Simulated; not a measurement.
# How the valence spectrum of TiS₂ changes with photon energy

TiS₂, trigonal, space group P3̄m1 (No. 164), a = 3.421 Å and c = 20.183 Å. Computed with PBEsol (a plane-wave cutoff of 420 eV and 12 × 12 × 2 k-points); the density of states was taken on 18 × 18 × 4 k-points. Each shell's density of states is weighted with its atomic cross section and its angular factor (unpolarised light, analyser at 60°) and broadened (Gaussian of 0.15 eV, Lorentzian of 0.05 eV growing by 0.03 eV per eV of depth).

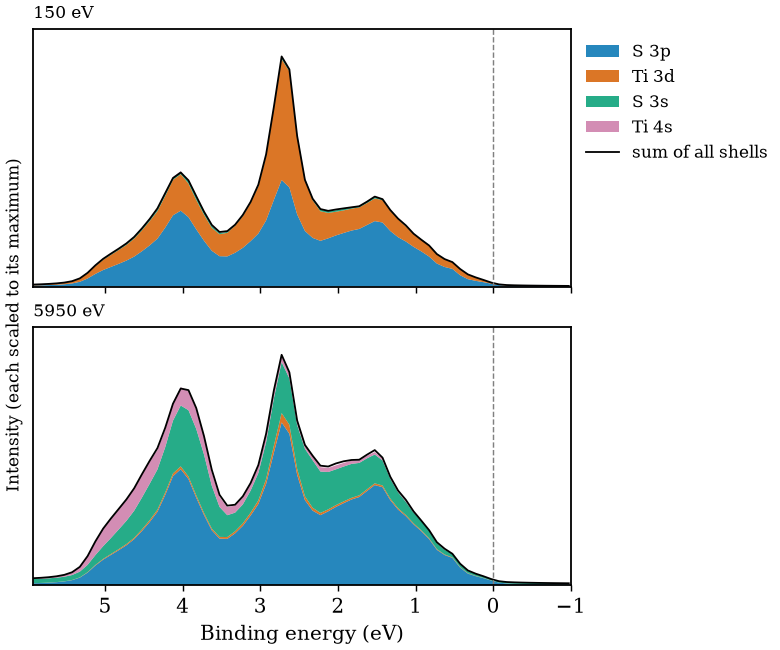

At 150 eV the plotted intensity is a mix of S 3p (60 %) and Ti 3d (38 %). At 5950 eV the plotted intensity is mainly S 3p (63 %) with S 3s (27 %). The share of S 3s grows the most on going to the higher photon energy. Between 150 and 5950 eV the cross section per electron falls by a factor of 560000 for Ti 3d and of 28000 for S 3p. Another strong line lies outside the plot: S 3s at 11.9 eV (with 5950 eV photons).

Kohn–Sham levels stand in for ionisation energies here, which is an approximation. Counted by oxidation states this would be a semiconductor: PBEsol makes gaps too small and may have closed this one.

Measured cost: 31 s on 4 threads of Intel Xeon Platinum 8488C (Sapphire Rapids), shared host (SCF, bands and DOS, PBEsol, TiS2, 9 atoms, k-mesh 12×12×2, cutoff 420 eV, dense mesh 18×18×4).
